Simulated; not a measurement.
# Hf on the Li site in LiF: how the atoms around it move

Hf on the Li site in LiF, a crystal with space group Fm3̄m: charge state −1, in a supercell of 54 atoms whose total spin moment was set to 2 μB. The atoms were relaxed with PBEsol.

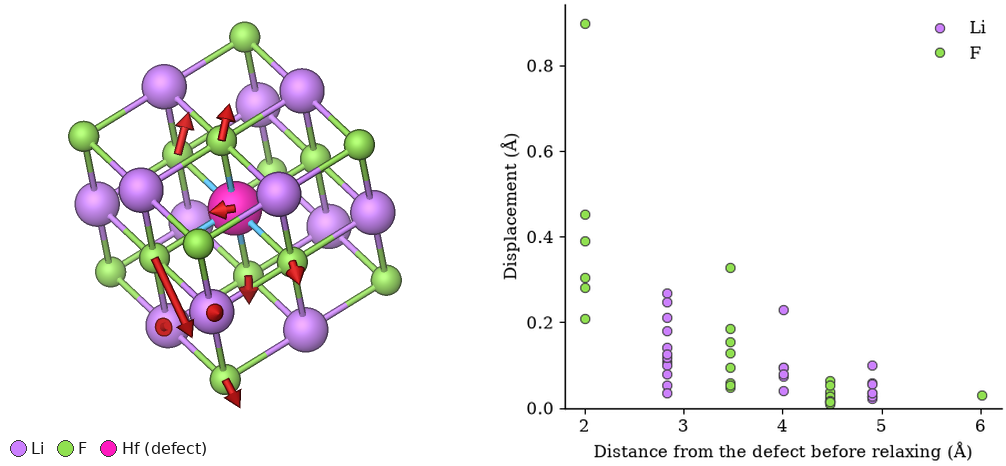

Left: the surroundings of the defect before relaxing, with arrows 2 times as long as the displacements. Right: how far each other atom moves.

The nearest neighbours of the Hf atom are six F. Their distance from it grows from 2.00 to 2.27 Å on average. They don't all do so alike: afterwards they lie between 2.08 and 2.42 Å away. Most of their motion is sideways: the closest two of them approach each other from 2.83 to 2.62 Å. Hf itself leaves the site's centre by 0.28 Å. The largest displacement of another atom is 0.90 Å; beyond 4.2 Å, half the shortest distance between a defect and its periodic image, no atom moves by more than 0.11 Å.

Measured cost: 5.4 min on 4 threads of Arm Neoverse V1, shared host (relaxation of atoms, PBEsol, spin-polarised, Li26HfF27, 54 atoms, charge -1, k-mesh 1×1×1, cutoff 420 eV).
